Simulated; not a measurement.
# C6H17ClHfN2O: one molecule under many settings, part 2 of 2

Gaussian basis; the settings change from run to run.

### Step 8. B3LYP5/def2-TZVPP

in.yaml reads:

```yaml
crystal:
  periodic: [false, false, false]
  atoms:
    - {symbol: C, position_ang: [0.285173, -1.656625, 1.969995]}
    - {symbol: C, position_ang: [1.461297, -1.241604, 1.107088]}
    - {symbol: N, position_ang: [1.284992, 0.026223, 0.417475]}
    - {symbol: C, position_ang: [2.506309, 0.358569, -0.291045]}
    - {symbol: C, position_ang: [2.443627, 1.614484, -1.131989]}
    - {symbol: Hf, position_ang: [-0.507906, 1.005909, 0.526750]}
    - {symbol: O, position_ang: [-0.412101, 2.720287, -0.348960]}
    - {symbol: Cl, position_ang: [-1.390120, 1.407211, 2.725792]}
    - {symbol: N, position_ang: [-1.833635, -0.141000, -0.487748]}
    - {symbol: C, position_ang: [-1.670777, -1.378519, -1.202986]}
    - {symbol: C, position_ang: [-3.185811, 0.364882, -0.551568]}
    - {symbol: H, position_ang: [-0.647864, -1.722314, 1.398412]}
    - {symbol: H, position_ang: [0.465468, -2.647780, 2.389944]}
    - {symbol: H, position_ang: [0.128994, -0.968985, 2.803911]}
    - {symbol: H, position_ang: [2.360645, -1.191497, 1.739936]}
    - {symbol: H, position_ang: [1.661435, -2.030522, 0.364098]}
    - {symbol: H, position_ang: [2.778888, -0.489148, -0.939756]}
    - {symbol: H, position_ang: [3.330395, 0.452750, 0.433631]}
    - {symbol: H, position_ang: [1.675568, 1.541980, -1.906097]}
    - {symbol: H, position_ang: [3.404715, 1.770371, -1.626700]}
    - {symbol: H, position_ang: [2.225622, 2.498389, -0.529809]}
    - {symbol: H, position_ang: [-0.794811, 3.342381, -0.960935]}
    - {symbol: H, position_ang: [-2.315284, -2.171706, -0.794393]}
    - {symbol: H, position_ang: [-0.635748, -1.722256, -1.148145]}
    - {symbol: H, position_ang: [-1.929291, -1.268061, -2.266467]}
    - {symbol: H, position_ang: [-3.285179, 1.302198, 0.009862]}
    - {symbol: H, position_ang: [-3.905156, -0.341884, -0.113976]}
    - {symbol: H, position_ang: [-3.499424, 0.566290, -1.586300]}
basis:
  gaussian: {orbitals: def2-TZVPP}
hamiltonian: {xc: {name: B3LYP5}}
output: {forces: true}
```

Launch:

```
$ dft run in.yaml --threads 11 --pin off --events-out ev --progress --plain --max-ram 120832MiB --backend cuda --devices 0, --max-vram 75GiB
```

Log:

```text
Functional definition: B3LYP5
  name "B3LYP5"
  cite "Stephens, Devlin, Chabalowski & Frisch, J. Phys. Chem. 98, 11623 (1994) doi:10.1021/j100096a001"
  cite "Becke, Phys. Rev. A 38, 3098 (1988) doi:10.1103/PhysRevA.38.3098"
  cite "Lee, Yang & Parr, Phys. Rev. B 37, 785 (1988) doi:10.1103/PhysRevB.37.785"
  cite "Vosko, Wilk & Nusair, Can. J. Phys. 58, 1200 (1980) doi:10.1139/p80-159"
  parameter a0 = 0.2
  parameter ax = 0.72
  parameter ac = 0.81
  exchange = (1 - a0 - ax)*slater_x + ax*b88_x + a0*exact_x
  correlation = (1 - ac)*vwn5_c + ac*lyp_c
3230 factors; their error is unknown
mean field evaluation 1: about -25324.5829 eV, gradient 1.3e2 eV
mean field evaluation 2: about -25214.7745 eV, gradient 2.6e2 eV
mean field evaluation 4: about -25357.1406 eV, gradient 1.7e1 eV
mean field evaluation 8: about -25357.7618 eV, gradient 1.6e-1 eV
mean field evaluation 16: about -25357.7554 eV, gradient 1.6e-3 eV
mean field -25357.75535660 eV, -931.8803212512 hartree, gradient 7.9e-6 eV, S^2 0.000000; 0 other end points of the search recorded, 0 dependent functions left out
the calculation of the forces begins
reference -25357.75579657 eV, -931.8803374198 hartree; 52, 52 occupied and 563, 563 virtual orbitals, 3230 factors
Total energy: -25357.75579657 eV, -931.8803374198 hartree
Atom 0 at     0.285173    -1.656625     1.969995 Å, force    -0.180721    -0.144418     0.189084 eV/Å
Atom 1 at     1.461297    -1.241604     1.107088 Å, force     0.206022    -0.245011     0.057223 eV/Å
Atom 2 at     1.284992     0.026223     0.417475 Å, force     0.017982     0.036128    -0.001405 eV/Å
Atom 3 at     2.506309     0.358569    -0.291045 Å, force     0.295601    -0.083638    -0.053113 eV/Å
Atom 4 at     2.443627     1.614484    -1.131989 Å, force     0.043826     0.214443    -0.155832 eV/Å
Atom 5 at    -0.507906     1.005909     0.526750 Å, force    -0.013231     0.069091     0.078301 eV/Å
Atom 6 at    -0.412101     2.720287    -0.348960 Å, force     0.027131     0.246817    -0.097963 eV/Å
Atom 7 at    -1.390120     1.407211     2.725792 Å, force    -0.110073     0.088504     0.287620 eV/Å
Atom 8 at    -1.833635    -0.141000    -0.487748 Å, force     0.000271    -0.006638    -0.008116 eV/Å
Atom 9 at    -1.670777    -1.378519    -1.202986 Å, force     0.057803    -0.296904    -0.179172 eV/Å
Atom 10 at    -3.185811     0.364882    -0.551568 Å, force    -0.332153     0.141826    -0.006596 eV/Å
Atom 11 at    -0.647864    -1.722314     1.398412 Å, force     0.074108    -0.017897     0.070454 eV/Å
Atom 12 at     0.465468    -2.647780     2.389944 Å, force    -0.011670     0.024800    -0.001594 eV/Å
Atom 13 at     0.128994    -0.968985     2.803911 Å, force     0.007733    -0.067351    -0.040998 eV/Å
Atom 14 at     2.360645    -1.191497     1.739936 Å, force    -0.032208    -0.022227    -0.020188 eV/Å
Atom 15 at     1.661435    -2.030522     0.364098 Å, force     0.003711     0.016782     0.043133 eV/Å
Atom 16 at     2.778888    -0.489148    -0.939756 Å, force     0.012056     0.039228     0.018175 eV/Å
Atom 17 at     3.330395     0.452750     0.433631 Å, force    -0.013186    -0.003615    -0.039895 eV/Å
Atom 18 at     1.675568     1.541980    -1.906097 Å, force     0.051671     0.017574     0.019835 eV/Å
Atom 19 at     3.404715     1.770371    -1.626700 Å, force    -0.031297     0.007684     0.006118 eV/Å
Atom 20 at     2.225622     2.498389    -0.529809 Å, force     0.026939    -0.033319    -0.046142 eV/Å
Atom 21 at    -0.794811     3.342381    -0.960935 Å, force    -0.023858     0.070811    -0.050587 eV/Å
Atom 22 at    -2.315284    -2.171706    -0.794393 Å, force     0.021537     0.008170    -0.029573 eV/Å
Atom 23 at    -0.635748    -1.722256    -1.148145 Å, force    -0.075506    -0.004173    -0.027374 eV/Å
Atom 24 at    -1.929291    -1.268061    -2.266467 Å, force     0.007449    -0.023356     0.022837 eV/Å
Atom 25 at    -3.285179     1.302198     0.009862 Å, force    -0.019050    -0.055045    -0.044307 eV/Å
Atom 26 at    -3.905156    -0.341884    -0.113976 Å, force     0.002091     0.026425    -0.022428 eV/Å
Atom 27 at    -3.499424     0.566290    -1.586300 Å, force    -0.012978    -0.004689     0.032502 eV/Å
Dipole moment:     0.130252    -0.230572    -0.609633 e Å
```

Run time: 2.8 s. Hardware: 1 × H100 with 11 threads of AMD EPYC 7R13, shared host.

Largest force 0.361 eV/Å, dipole 3.19 D.

### Step 9. wB97X-V/def2-mTZVP

This run has multiplicity 3, atoms shaken by 0.03 Å.

in.yaml reads:

```yaml
crystal:
  periodic: [false, false, false]
  atoms:
    - {symbol: C, position_ang: [0.303089, -1.657415, 1.985582]}
    - {symbol: C, position_ang: [1.454028, -1.277990, 1.097637]}
    - {symbol: N, position_ang: [1.307012, -0.038631, 0.405594]}
    - {symbol: C, position_ang: [2.459679, 0.376708, -0.314870]}
    - {symbol: C, position_ang: [2.436974, 1.623922, -1.093753]}
    - {symbol: Hf, position_ang: [-0.482926, 1.007879, 0.533255]}
    - {symbol: O, position_ang: [-0.418631, 2.672924, -0.365133]}
    - {symbol: Cl, position_ang: [-1.356383, 1.438342, 2.739285]}
    - {symbol: N, position_ang: [-1.885335, -0.175833, -0.434871]}
    - {symbol: C, position_ang: [-1.674474, -1.329213, -1.224337]}
    - {symbol: C, position_ang: [-3.165898, 0.376056, -0.577512]}
    - {symbol: H, position_ang: [-0.652148, -1.733767, 1.375000]}
    - {symbol: H, position_ang: [0.451991, -2.606361, 2.372594]}
    - {symbol: H, position_ang: [0.058691, -0.994370, 2.780436]}
    - {symbol: H, position_ang: [2.358726, -1.178113, 1.724695]}
    - {symbol: H, position_ang: [1.675829, -1.983095, 0.371502]}
    - {symbol: H, position_ang: [2.780449, -0.453087, -0.941141]}
    - {symbol: H, position_ang: [3.290950, 0.413861, 0.444713]}
    - {symbol: H, position_ang: [1.667935, 1.573043, -1.895503]}
    - {symbol: H, position_ang: [3.422797, 1.788694, -1.604726]}
    - {symbol: H, position_ang: [2.231446, 2.467716, -0.549692]}
    - {symbol: H, position_ang: [-0.780272, 3.389986, -0.961931]}
    - {symbol: H, position_ang: [-2.277585, -2.178979, -0.754594]}
    - {symbol: H, position_ang: [-0.683172, -1.730481, -1.132045]}
    - {symbol: H, position_ang: [-1.934909, -1.254857, -2.310033]}
    - {symbol: H, position_ang: [-3.280952, 1.279933, -0.004822]}
    - {symbol: H, position_ang: [-3.988493, -0.353869, -0.143420]}
    - {symbol: H, position_ang: [-3.519016, 0.527446, -1.585603]}
basis:
  gaussian: {orbitals: def2-mTZVP}
magnetization: {spin_polarized: true, initial_magnetization: 2}
hamiltonian: {xc: {name: wB97X-V}}
```

Launched as before.

Log, shortened:

```text
Functional definition: wB97X-V
  name "wB97X-V"
  cite "Mardirossian & Head-Gordon, Phys. Chem. Chem. Phys. 16, 9904 (2014) doi:10.1039/C3CP54374A"
  cite "Becke, J. Chem. Phys. 107, 8554 (1997) doi:10.1063/1.475007"
  cite "Vydrov & Van Voorhis, J. Chem. Phys. 133, 244103 (2010) doi:10.1063/1.3521275"
[...]
      + integral(e_c_pw_opposite_spin*poly(b97_u_opposite, cos0, cos1)) + vv10(b, c)
2866 factors; their error is unknown
797 factors; integrals over basis functions are off by at most 6.8e-6 eV
[...]
mean field -25353.59054636 eV, -931.7272672978 hartree, gradient 2.4e-5 eV, S^2 2.005908; 6 other end points of the search recorded, 0 dependent functions left out
reference -25353.59054345 eV, -931.7272671910 hartree; 53, 51 occupied and 232, 234 virtual orbitals, 2866 factors
Total energy: -25353.59054345 eV, -931.7272671910 hartree
```

Run time: 6 s. Hardware: 1 × H100 with 11 threads of AMD EPYC 7R13, shared host.

⟨S²⟩ 2.006.

### Step 10. PBE/x2c-TZVPPall

Set apart from the defaults: multiplicity 3, D3(BJ) with three-body dispersion, the search for lower states set to off.

in.yaml reads:

```yaml
crystal:
  periodic: [false, false, false]
  atoms:
    - {symbol: C, position_ang: [0.285173, -1.656625, 1.969995]}
    - {symbol: C, position_ang: [1.461297, -1.241604, 1.107088]}
    - {symbol: N, position_ang: [1.284992, 0.026223, 0.417475]}
    - {symbol: C, position_ang: [2.506309, 0.358569, -0.291045]}
    - {symbol: C, position_ang: [2.443627, 1.614484, -1.131989]}
    - {symbol: Hf, position_ang: [-0.507906, 1.005909, 0.526750]}
    - {symbol: O, position_ang: [-0.412101, 2.720287, -0.348960]}
    - {symbol: Cl, position_ang: [-1.390120, 1.407211, 2.725792]}
    - {symbol: N, position_ang: [-1.833635, -0.141000, -0.487748]}
    - {symbol: C, position_ang: [-1.670777, -1.378519, -1.202986]}
    - {symbol: C, position_ang: [-3.185811, 0.364882, -0.551568]}
    - {symbol: H, position_ang: [-0.647864, -1.722314, 1.398412]}
    - {symbol: H, position_ang: [0.465468, -2.647780, 2.389944]}
    - {symbol: H, position_ang: [0.128994, -0.968985, 2.803911]}
    - {symbol: H, position_ang: [2.360645, -1.191497, 1.739936]}
    - {symbol: H, position_ang: [1.661435, -2.030522, 0.364098]}
    - {symbol: H, position_ang: [2.778888, -0.489148, -0.939756]}
    - {symbol: H, position_ang: [3.330395, 0.452750, 0.433631]}
    - {symbol: H, position_ang: [1.675568, 1.541980, -1.906097]}
    - {symbol: H, position_ang: [3.404715, 1.770371, -1.626700]}
    - {symbol: H, position_ang: [2.225622, 2.498389, -0.529809]}
    - {symbol: H, position_ang: [-0.794811, 3.342381, -0.960935]}
    - {symbol: H, position_ang: [-2.315284, -2.171706, -0.794393]}
    - {symbol: H, position_ang: [-0.635748, -1.722256, -1.148145]}
    - {symbol: H, position_ang: [-1.929291, -1.268061, -2.266467]}
    - {symbol: H, position_ang: [-3.285179, 1.302198, 0.009862]}
    - {symbol: H, position_ang: [-3.905156, -0.341884, -0.113976]}
    - {symbol: H, position_ang: [-3.499424, 0.566290, -1.586300]}
basis:
  gaussian: {orbitals: x2c-TZVPPall}
magnetization: {spin_polarized: true, initial_magnetization: 2}
hamiltonian: {xc: {name: PBE}, dispersion: d3bjatm}
scf: {lower_state_search: off}
```

Same command.

Log, shortened:

```text
Functional definition: PBE
  name "PBE"
  cite "Perdew, Burke & Ernzerhof, Phys. Rev. Lett. 77, 3865 (1996) doi:10.1103/PhysRevLett.77.3865"
  parent pbe
[...]
3636 factors; their error is unknown
[...]
mean field -434437.64960851 eV, -15965.2891506975 hartree, gradient 3.2e-6 eV, S^2 2.004264; 0 other end points of the search recorded, 0 dependent functions left out
reference -434437.64971739 eV, -15965.2891546987 hartree; 83, 81 occupied and 573, 575 virtual orbitals, 3636 factors
Total energy: -434438.46813170 eV, -15965.3192308700 hartree
Relativity: scalar
Checks for a lower state left out: stability, starts, cluster_reference, orbital_swaps, neighbouring_geometries, increment
```

Run time: 3.6 s. Hardware: 1 × H100 with 11 threads of AMD EPYC 7R13, shared host.

⟨S²⟩ 2.004.

### Step 11. The runs in one table

```csv
level,charge,multiplicity,geometry,functions,energy (eV),time
wB97X/def2-SVPD,0,1,relaxed,381,-25347.974,3.1 s
SPW92/def2-mTZVP,-1,2,scaled,285,-25196.418,6 s
RPBE/def2-TZVP,0,1,scaled,458,-25365.918,2 s
wPBEh/def2-TZVP,0,1,relaxed,458,-25350.098,2.9 s
r2SCAN/def2-SVPD,0,1,"relaxed, point charge",381,-25343.488,1.7 s
revPBE/def2-TZVPD,1,2,relaxed,578,-25356.521,6.5 s
B3LYP5/def2-TZVPP,0,1,relaxed,615,-25357.756,2.8 s
wB97X-V/def2-mTZVP,0,3,shaken,285,-25353.591,6 s
PBE/x2c-TZVPPall,0,3,relaxed,656,-434438.468,3.6 s
```

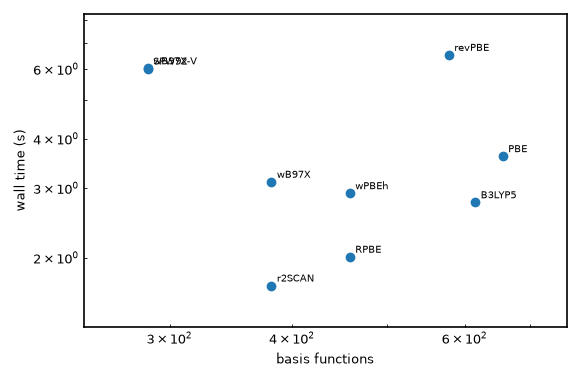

Wall time against the number of basis functions (shared host).

### Step 12. Outcome

The summary covers parts 1 to 2.

```
                                         quantity                     value
                                             runs                         9
                                         quickest   r2SCAN/def2-SVPD, 1.7 s
                                          slowest  revPBE/def2-TZVPD, 6.5 s
spread of total energies, same state and geometry                    9.8 eV
                  dipole, same state and geometry            3.19 to 3.42 D
```

In words: Run time spans a factor of 4, from r2SCAN/def2-SVPD to revPBE/def2-TZVPD. The jobs differ in tasks and options as well as level. The totals spread over 10 eV; they can't be compared across methods or bases. At the PBE0-D4/def2-TZVP geometry and in the same state, runs without warnings or point charges leave forces up to 0.40 eV/Å (wB97X/def2-SVPD). At that geometry and state the dipole changes by 7 % between the lowest and highest value.
